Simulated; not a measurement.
# RbCl: from ε₂ to the dielectric constant ε∞

RbCl in the cubic space group Fm3̄m, with a = 6.548 Å. The run used PBE, from independent transitions between the bands, on a mesh of 4 × 4 × 4 k-points, with Gaussian lines of 0.25 eV full width.

By the Kramers–Kronig relation, ε₂ at all energies fixes ε₁ at zero, which with the ions held still is ε∞.

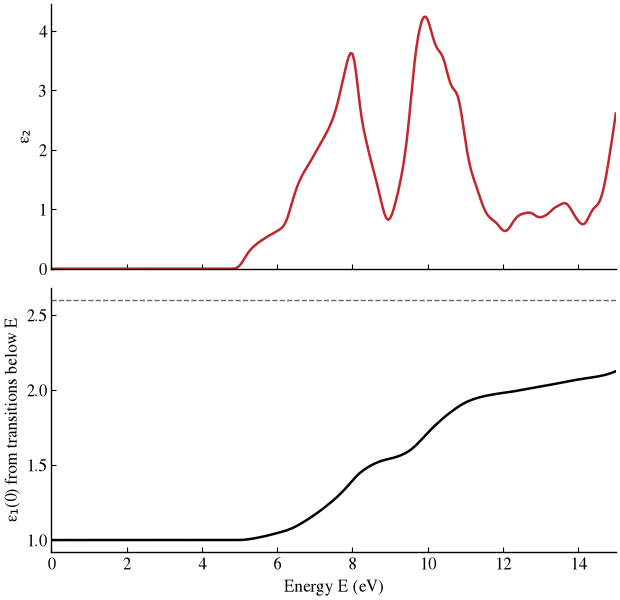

The lower curve adds up the transitions by ε₁(0) = 1 + (2/π) ∫ ε₂(E)/E dE, from zero to the energy on the axis. The dashed line marks where the run's own curve of ε₁ starts, 2.60. Half of what exceeds 1 is reached at 10.4 eV; transitions above 12 eV add 0.62. The integral ends at 2.13; the missing 0.48 belongs to transitions beyond the plot. Weighted with E instead of 1/E, the same integral counts electrons: up to 15 eV it comes to 5.3 electrons for each RbCl.

Local fields, left out here, as a rule lower ε∞. No excitons are included, and in a crystal with so wide a gap they dominate the measured onset. PBE as a rule gives too small a gap, and with it too large a dielectric constant.

Values given without a source come from calculations.

Run time: 1.8 s on 4 threads of Arm Neoverse V2, shared host (SCF and optical response, PBE, RbCl, 2 atoms, k-mesh 6×6×6, cutoff 420 eV, dense mesh 4×4×4).
